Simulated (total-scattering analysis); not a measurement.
# Diamond-type Ge on heating

512 atoms of diamond-type Ge were heated step by step at zero pressure. The method: classical molecular dynamics, Tersoff potential (Tersoff, Phys. Rev. B 39, 5566 (1989)). Each point is an average over 5.2 ps; the energy holds the mean potential energy and 3/2 kT of motion. The run at 3290 K is left out, neither a sound crystal nor a full liquid.

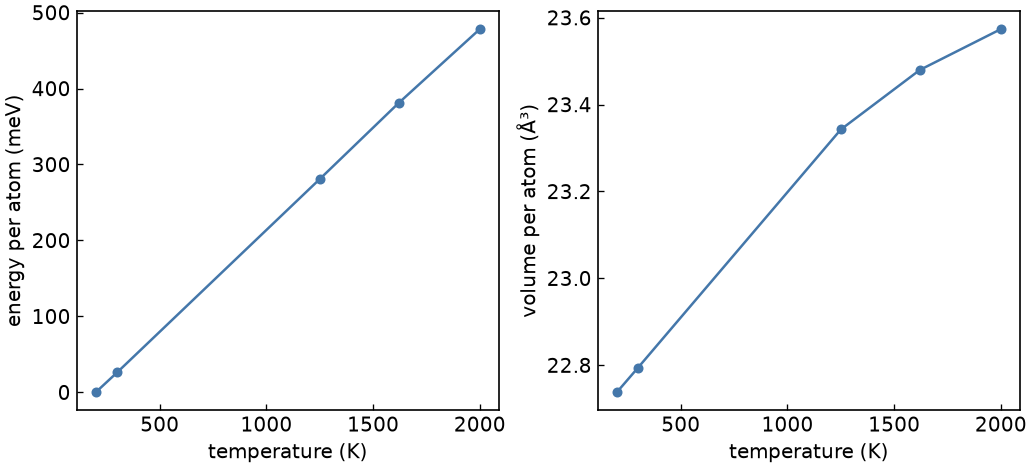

In the crystal the energy rises in a nearly straight line. Up to 1250 K its slope is 3.11 k per atom (k is Boltzmann's constant). Classical mechanics gives 3 k for atoms on harmonic springs, half in motion and half in the springs: the rule of Dulong and Petit. Quantum effects, which this run leaves out, would lower it at low temperature. The volume per atom grows with it. A straight line up to 1250 K means a linear expansion coefficient of 8.4 × 10⁻⁶ per K (a third of the relative slope of the volume). That is this potential's value, not a measured one. None of the runs shown melted in its few picoseconds. A small perfect crystal without a surface can be heated well beyond its melting point before it melts.

Values given without a source come from calculations.

Cost of the run (LAMMPS, dynamics of 29007 steps in all, Ge, 512 atoms): 20 s of wall time on 1 thread of Arm Neoverse V2, shared host.
